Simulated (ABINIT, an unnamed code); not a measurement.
# LiF (Griceite): bands and cutoff in G0W0 with ABINIT

Wanted: a converged G0W0 gap of LiF (Griceite), or an estimate of the limit.

Calculated with ABINIT 10.8.3; PBE and many-body steps on it, plane waves.

## 1. The structure

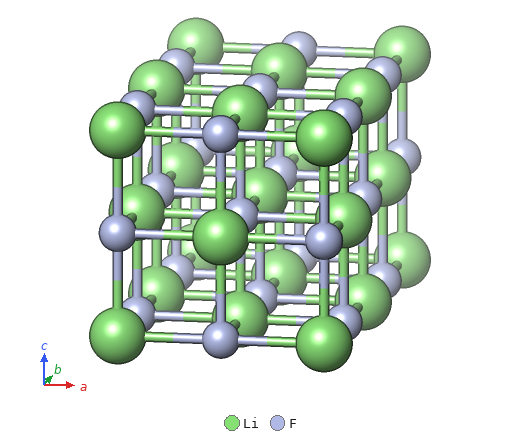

The starting structure, seen slightly off an axis (lithium green, fluorine light blue). 1×2×1 cells are drawn. This picture shows the conventional cell, with its axes. Some periodic images of atoms are drawn too.

Coordinates:

```cif
data_structure
_symmetry_space_group_name_H-M 'Fm-3m'
_symmetry_Int_Tables_number 225
_cell_length_a 4.0280
_cell_length_b 4.0280
_cell_length_c 4.0280
_cell_angle_alpha 90.000
_cell_angle_beta 90.000
_cell_angle_gamma 90.000
_cell_volume 65.35
loop_
_atom_site_label
_atom_site_type_symbol
_atom_site_symmetry_multiplicity
_atom_site_Wyckoff_symbol
_atom_site_fract_x
_atom_site_fract_y
_atom_site_fract_z
_atom_site_occupancy
Li1 Li 4 a 0.00000 0.00000 0.00000 1
F1 F 4 b 0.50000 0.00000 0.00000 1
```

The cell and positions come from the Crystallography Open Database and are kept as given unless a step says otherwise.

## 2. Empty states on the mesh, 8×8×8 mesh, 309 bands

This step: ABINIT 10.8.3; DFT, PBE, plane waves, norm-conserving pseudopotentials.

The sums over transitions need many empty states on a uniform mesh; this step solves for them.

The input, run.abi:

```
acell 3*1.0 Angstrom
rprim 
  -0.000000000000 2.014000000000 2.014000000000
  2.014000000000 -0.000000000000 2.014000000000
  2.014000000000 2.014000000000 -0.000000000000
ntypat 2
znucl 3 9
natom 2
typat 1 2
xred 
  0.000000000000 0.000000000000 0.000000000000
  0.500000000000 0.500000000000 0.500000000000
pp_dirpath "pseudos"
pseudos "Li.upf, F.upf"
ecut 36
ngkpt 8 8 8
nshiftk 1
shiftk 0 0 0
kptopt 1
chksymbreak 0
irdden 1
istwfk *1
nband 309
prtvol 0
optdriver 6
gwr_task "HDIAGO"
paral_kgb 0
occopt 1
indata_prefix "in"
outdata_prefix "out"
tmpdata_prefix "tmp"
```

Launch:

```console
> OMP_NUM_THREADS=1 mpirun -n 8 abinit run.abi > log
```

Output:

```text
.Version 10.8.3 of ABINIT. v10.8.2 released Aug 2026.

 Symmetries : space group Fm -3 m (#225); Bravais cF (face-center cubic)
[... echo of the input left out ...]
== DATASET  1 ==================================================================
-   mpi_nproc: 8, omp_nthreads: 1 (-1 if OMP is not activated)

--- !DatasetInfo
iteration_state: {dtset: 1, }
dimensions: {natom: 2, nkpt: 29, mband: 309, nsppol: 1, nspinor: 1, nspden: 1, mpw: 1158, }
cutoff_energies: {ecut:  36.0, pawecutdg:  -1.0, }
[...]
Direct band gap semiconductor
 Fundamental gap:     9.115 (eV)
   VBM:    -0.974 (eV) at k: [ 0.0000E+00,  0.0000E+00,  0.0000E+00]
   CBM:     8.141 (eV) at k: [ 0.0000E+00,  0.0000E+00,  0.0000E+00]
 Direct gap:         9.115 (eV) at k: [ 0.0000E+00,  0.0000E+00,  0.0000E+00]

== END DATASET(S) ==============================================================
================================================================================

 -outvars: echo values of variables after computation  --------
           etotal      0.0000000000E+00
            nband         309
             nkpt          29
          spgroup         225
 [... the other variables as echoed above ...]

 Calculation completed.
```

Run time: 7 s. Hardware: 8 MPI ranks of AMD EPYC 7B13 (Zen 3), shared host; peak memory 1.1 GiB.

Numbers from this step:

```
gap                                                           : 9.115 eV
k of the valence top                                          : 0, 0, 0
k of the conduction bottom                                    : 0, 0, 0
least direct gap                                              : 9.115 eV
k points computed                                             : 29
lowest point of the top converged band, above the valence top : 384.5253 eV
```

On this mesh the gap is 9.115 eV.

The density comes from a self-consistent run that is not shown.

## 3. Screening, 8×8×8 mesh, 42 bands, screening to 152.4 eV

The RPA dielectric matrix is built and inverted for each q.

This step: RPA screening on PBE, plane waves, norm-conserving pseudopotentials.

run.abi, as its differences from that of step 2:

```diff
@@ -20,10 +20,11 @@
 chksymbreak 0
-irdden 1
 istwfk *1
-nband 309
-prtvol 0
-optdriver 6
-gwr_task "HDIAGO"
-paral_kgb 0
 occopt 1
+irdwfk 1
+optdriver 3
+nband 42
+ecuteps 5.6
+inclvkb 2
+awtr 1
+symchi 1
 indata_prefix "in"
```

Output:

```text
.Version 10.8.3 of ABINIT. v10.8.2 released Aug 2026.

 Symmetries : space group Fm -3 m (#225); Bravais cF (face-center cubic)
[... echo of the input left out ...]
== DATASET  1 ==================================================================
-   mpi_nproc: 8, omp_nthreads: 1 (-1 if OMP is not activated)

--- !DatasetInfo
iteration_state: {dtset: 1, }
dimensions: {natom: 2, nkpt: 29, mband: 42, nsppol: 1, nspinor: 1, nspden: 1, mpw: 1158, }
cutoff_energies: {ecut:  36.0, pawecutdg:  -1.0, }
electrons: {nelect:   1.00000000E+01, charge:   0.00000000E+00, occopt:   1.00000000E+00, tsmear:   1.00000000E-02, }

 SCREENING: Calculation of the susceptibility and dielectric matrices

 Based on a program developped by R.W. Godby, V. Olevano, G. Onida, and L. Reining.
 Incorporated in ABINIT by V. Olevano, G.-M. Rignanese, and M. Torrent.
.Using double precision arithmetic ; gwpc =  8

[... cell and pseudopotentials left out ...]
--------------------------------------------------------------------------------

 ==== K-mesh for the wavefunctions ====
 Number of points in the irreducible wedge :    29
[... list of points left out ...]
 Together with 48 symmetry operations and time-reversal symmetry
 yields   512 points in the full Brillouin Zone.

 ==== Q-mesh for the screening function ====
 Number of points in the irreducible wedge :    29
[... list of points left out ...]
 Together with 48 symmetry operations and time-reversal symmetry
 yields   512 points in the full Brillouin Zone.

 setmesh: FFT mesh size selected  =    24x   24x   24
          total number of points  =        13824

 vcoul_init : cutoff-mode = AUXILIARY_FUNCTION
 q-points for optical limit:   1
     1)      0.000010    0.000020    0.000030

- screening: taking advantage of time-reversal symmetry
- Maximum band index for partially occupied states nbvw = 5
- Remaining bands to be divided among processors   nbcw = 37
- Number of bands treated by each node ~4

 Number of electrons calculated from density =   10.0000; Expected =   10.0000
 average of density, n =  0.090697
 r_s =    1.3807
 omega_plasma =   29.0505 [eV]

 calculating chi0 at frequencies [eV] :
  1    0.000000E+00    0.000000E+00
  2    0.000000E+00    2.905047E+01

--------------------------------------------------------------------------------
  q-point number  1        q = ( 0.000000, 0.000000, 0.000000) [r.l.u.]
--------------------------------------------------------------------------------
[... chi0 elements left out ...]
 For q-point:  0.000010 0.000020 0.000030
  dielectric constant =   1.9710
  dielectric constant without local fields =   2.0715

  Average fulfillment of the sum rule on Im[epsilon] for q-point    1 :     57.67  [%]
[... wings left out ...]
  q-point number  2        q = ( 0.125000, 0.000000, 0.000000) [r.l.u.]
--------------------------------------------------------------------------------
[... chi0 elements left out ...]
  Average fulfillment of the sum rule on Im[epsilon] for q-point    2 :     79.76  [%]

 [... 27 further q-points ...]
```

Wall time 35 s (8 MPI ranks); peak memory 1.3 GiB.

Numbers from this step:

- ε∞ with local fields, on this mesh, along the program's q direction: 1.971
- the same without local fields: 2.071
- plasma frequency: 29.05 eV
- plane waves in the screening matrix: 65

Local fields lower ε∞ by 5 %.

## 4. 42 bands, 152.4 eV

The self-energy is evaluated for the states that the input lists, and the levels follow from it, in one-shot runs by the linearised quasiparticle equation.

This step: G0W0 on PBE, plane waves, norm-conserving pseudopotentials.

run.abi, as its differences from that of step 3:

```diff
@@ -23,8 +23,15 @@
 irdwfk 1
-optdriver 3
+optdriver 4
 nband 42
+gwcalctyp 0
+ecutsigx 36
+symsigma 1
+nkptgw 1
+kptgw 
+  0.0000000000 0.0000000000 0.0000000000
+bdgw 
+  3 9
 ecuteps 5.6
-inclvkb 2
-awtr 1
-symchi 1
+irdscr 1
+ppmodel 1
 indata_prefix "in"
```

Output:

```text
.Version 10.8.3 of ABINIT. v10.8.2 released Aug 2026.

 Symmetries : space group Fm -3 m (#225); Bravais cF (face-center cubic)
[... echo of the input left out ...]
== DATASET  1 ==================================================================
-   mpi_nproc: 8, omp_nthreads: 1 (-1 if OMP is not activated)

--- !DatasetInfo
iteration_state: {dtset: 1, }
dimensions: {natom: 2, nkpt: 29, mband: 42, nsppol: 1, nspinor: 1, nspden: 1, mpw: 1158, }
cutoff_energies: {ecut:  36.0, pawecutdg:  -1.0, }
electrons: {nelect:   1.00000000E+01, charge:   0.00000000E+00, occopt:   1.00000000E+00, tsmear:   1.00000000E-02, }

 SIGMA: Calculation of the GW corrections

 Based on a program developped by R.W. Godby, V. Olevano, G. Onida, and L. Reining.
 Incorporated in ABINIT by V. Olevano, G.-M. Rignanese, and M. Torrent.
.Using double precision arithmetic ; gwpc =  8

[... cell and pseudopotentials left out ...]
--------------------------------------------------------------------------------

 ==== K-mesh for the wavefunctions ====
 Number of points in the irreducible wedge :    29
[... list of points left out ...]
 Together with 48 symmetry operations and time-reversal symmetry
 yields   512 points in the full Brillouin Zone.

 ==== Q-mesh for screening function ====
 Number of points in the irreducible wedge :    29
[... list of points left out ...]
 Together with 48 symmetry operations and time-reversal symmetry
 yields   512 points in the full Brillouin Zone.

 vcoul_init : cutoff-mode = AUXILIARY_FUNCTION
 q-points for optical limit:   1
     1)      0.000010    0.000020    0.000030
 setmesh: FFT mesh size selected  =    30x   30x   30
          total number of points  =        27000

 Number of electrons calculated from density =   10.0000; Expected =   10.0000
 average of density, n =  0.090697
 r_s =    1.3807
 omega_plasma =   29.0505 [eV]

 === KS Band Gaps ===
  >>>> For spin  1
   Minimum direct gap =   9.1146 [eV], located at k-point      :   0.0000  0.0000  0.0000
   Fundamental gap    =   9.1146 [eV], Top of valence bands at :   0.0000  0.0000  0.0000
                                       Bottom of conduction at :   0.0000  0.0000  0.0000
 SIGMA fundamental parameters:
 PLASMON POLE MODEL  1
 number of plane-waves for SigmaX                 1139
 number of plane-waves for SigmaC and W             65
 number of plane-waves for wavefunctions          1139
 number of bands                                    42
 number of independent spin polarizations            1
 number of spinorial components                      1
 number of k-points in IBZ                          29
 number of q-points in IBZ                          29
 number of symmetry operations                      48
 number of k-points in BZ                          512
 number of q-points in BZ                          512
 number of frequencies for dSigma/dE                 9
 frequency step for dSigma/dE [eV]                0.25
 number of omega for Sigma on real axis              0
 max omega for Sigma on real axis  [eV]           0.00
 zcut for avoiding poles [eV]                     0.10

 EPSILON^-1 parameters (SCR file):
 dimension of the eps^-1 matrix on file             65
 dimension of the eps^-1 matrix used                65
 number of plane-waves for wavefunctions          1139
 number of bands                                    42
 number of q-points in IBZ                          29
 number of frequencies                               2
 number of real frequencies                          1
 number of imag frequencies                          1

 matrix elements of self-energy operator (all in [eV])

 Perturbative Calculation

--- !SelfEnergy_ee
iteration_state: {dtset: 1, }
kpoint     : [   0.000,    0.000,    0.000, ]
spin       : 1
KS_gap     :    9.115
QP_gap     :   13.199
Delta_QP_KS:    4.084
data: !SigmaeeData |
     Band     E0 <VxcDFT>   SigX SigC(E0)      Z dSigC/dE  Sig(E)    E-E0       E
        3  -0.974 -23.053 -30.736   4.698   0.832  -0.202 -25.535  -2.482  -3.456
        4  -0.974 -23.053 -30.736   4.698   0.832  -0.202 -25.535  -2.482  -3.456
        5  -0.974 -23.053 -30.736   4.698   0.832  -0.202 -25.535  -2.482  -3.456
        6   8.141 -11.451  -6.603  -3.053   0.893  -0.120  -9.848   1.602   9.743
        7  23.017 -10.011  -3.078  -3.954   0.884  -0.131  -7.379   2.633  25.649
        8  23.017 -10.011  -3.078  -3.954   0.884  -0.131  -7.379   2.633  25.649
        9  23.017 -10.011  -3.078  -3.954   0.884  -0.131  -7.379   2.633  25.649

== END DATASET(S) ==============================================================
================================================================================

 -outvars: echo values of variables after computation  --------
           etotal      0.0000000000E+00
            nband          42
             nkpt          29
          spgroup         225
 [... the other variables as echoed above ...]

 Calculation completed.
```

Run time: 3.2 s. Hardware: 8 MPI ranks; peak memory 1.1 GiB.

Numbers from this step:

| Property | Result |
| --- | --- |
| G0W0 gap on the points computed | 13.20 eV |
| starting gap on the mesh | 9.115 eV |
| k of the valence top | 0, 0, 0 |
| k of the conduction bottom | 0, 0, 0 |
| Z at the valence top | 0.832 |
| Z at the conduction bottom | 0.893 |
| least direct G0W0 gap on the computed points | 13.20 eV |

The gap on the mesh goes from 9.11 eV to 13.20 eV, a correction of +4.08 eV.

## 5. Screening, 8×8×8 mesh, 126 bands, screening to 283 eV

This step: RPA screening on PBE, plane waves, norm-conserving pseudopotentials.

run.abi, as its differences from that of step 4:

```diff
@@ -23,15 +23,8 @@
 irdwfk 1
-optdriver 4
-nband 42
-gwcalctyp 0
-ecutsigx 36
-symsigma 1
-nkptgw 1
-kptgw 
-  0.0000000000 0.0000000000 0.0000000000
-bdgw 
-  3 9
-ecuteps 5.6
-irdscr 1
-ppmodel 1
+optdriver 3
+nband 126
+ecuteps 10.4
+inclvkb 2
+awtr 1
+symchi 1
 indata_prefix "in"
```

Output:

```text
.Version 10.8.3 of ABINIT. v10.8.2 released Aug 2026.

 Symmetries : space group Fm -3 m (#225); Bravais cF (face-center cubic)
[... echo of the input left out ...]
== DATASET  1 ==================================================================
-   mpi_nproc: 8, omp_nthreads: 1 (-1 if OMP is not activated)

--- !DatasetInfo
iteration_state: {dtset: 1, }
dimensions: {natom: 2, nkpt: 29, mband: 126, nsppol: 1, nspinor: 1, nspden: 1, mpw: 1158, }
cutoff_energies: {ecut:  36.0, pawecutdg:  -1.0, }
electrons: {nelect:   1.00000000E+01, charge:   0.00000000E+00, occopt:   1.00000000E+00, tsmear:   1.00000000E-02, }

 SCREENING: Calculation of the susceptibility and dielectric matrices

 Based on a program developped by R.W. Godby, V. Olevano, G. Onida, and L. Reining.
 Incorporated in ABINIT by V. Olevano, G.-M. Rignanese, and M. Torrent.
.Using double precision arithmetic ; gwpc =  8

[... cell and pseudopotentials left out ...]
--------------------------------------------------------------------------------

 ==== K-mesh for the wavefunctions ====
 Number of points in the irreducible wedge :    29
[... list of points left out ...]
 Together with 48 symmetry operations and time-reversal symmetry
 yields   512 points in the full Brillouin Zone.

 ==== Q-mesh for the screening function ====
 Number of points in the irreducible wedge :    29
[... list of points left out ...]
 Together with 48 symmetry operations and time-reversal symmetry
 yields   512 points in the full Brillouin Zone.

 setmesh: FFT mesh size selected  =    24x   24x   24
          total number of points  =        13824

 vcoul_init : cutoff-mode = AUXILIARY_FUNCTION
 q-points for optical limit:   1
     1)      0.000010    0.000020    0.000030

- screening: taking advantage of time-reversal symmetry
- Maximum band index for partially occupied states nbvw = 5
- Remaining bands to be divided among processors   nbcw = 121
- Number of bands treated by each node ~15

 Number of electrons calculated from density =   10.0000; Expected =   10.0000
 average of density, n =  0.090697
 r_s =    1.3807
 omega_plasma =   29.0505 [eV]

 calculating chi0 at frequencies [eV] :
  1    0.000000E+00    0.000000E+00
  2    0.000000E+00    2.905047E+01

--------------------------------------------------------------------------------
  q-point number  1        q = ( 0.000000, 0.000000, 0.000000) [r.l.u.]
--------------------------------------------------------------------------------
[... chi0 elements left out ...]
 For q-point:  0.000010 0.000020 0.000030
  dielectric constant =   1.9652
  dielectric constant without local fields =   2.0784

  Average fulfillment of the sum rule on Im[epsilon] for q-point    1 :     86.29  [%]
[... wings left out ...]
  q-point number  2        q = ( 0.125000, 0.000000, 0.000000) [r.l.u.]
--------------------------------------------------------------------------------
[... chi0 elements left out ...]
  Average fulfillment of the sum rule on Im[epsilon] for q-point    2 :     96.91  [%]

 [... 27 further q-points ...]
```

Run time: 2 min. Hardware: 8 MPI ranks; peak memory 2.1 GiB; 16 min of CPU time.

Numbers from this step:

```
ε∞ with local fields, on this mesh, along the program's q direction : 1.965
the same without local fields                                       : 2.078
plasma frequency                                                    : 29.05 eV
plane waves in the screening matrix                                 : 169
```

(Continued in part 2 of 2.)

[Paths, hosts, dates, memory and timing lines, banners, echoed tables and standing remarks are left out of the program output.]

[Logs are printed without paths, hosts, clocks, repeated set-up lines and the standing remarks that a program may print on its own settings, such as how far it seeks lower states.]

[Runs of the session that timed out or met a known fault of the program may be left out.]

[Hosts, paths, dates, database ids (printed as entryN), source tags and the programs' standing remarks are cut or masked in the printed files.]

[G0W0 gaps are taken among the corrected bands and points alone; a level outside them can change the order at an edge.]

[Where the unnamed code stands beside ABINIT at settings called matched, ABINIT's density can come from a denser mesh and the files from another edition; pairs whose starting gaps differed by over 0.03 eV were left out, so agreement reads better than it is.]
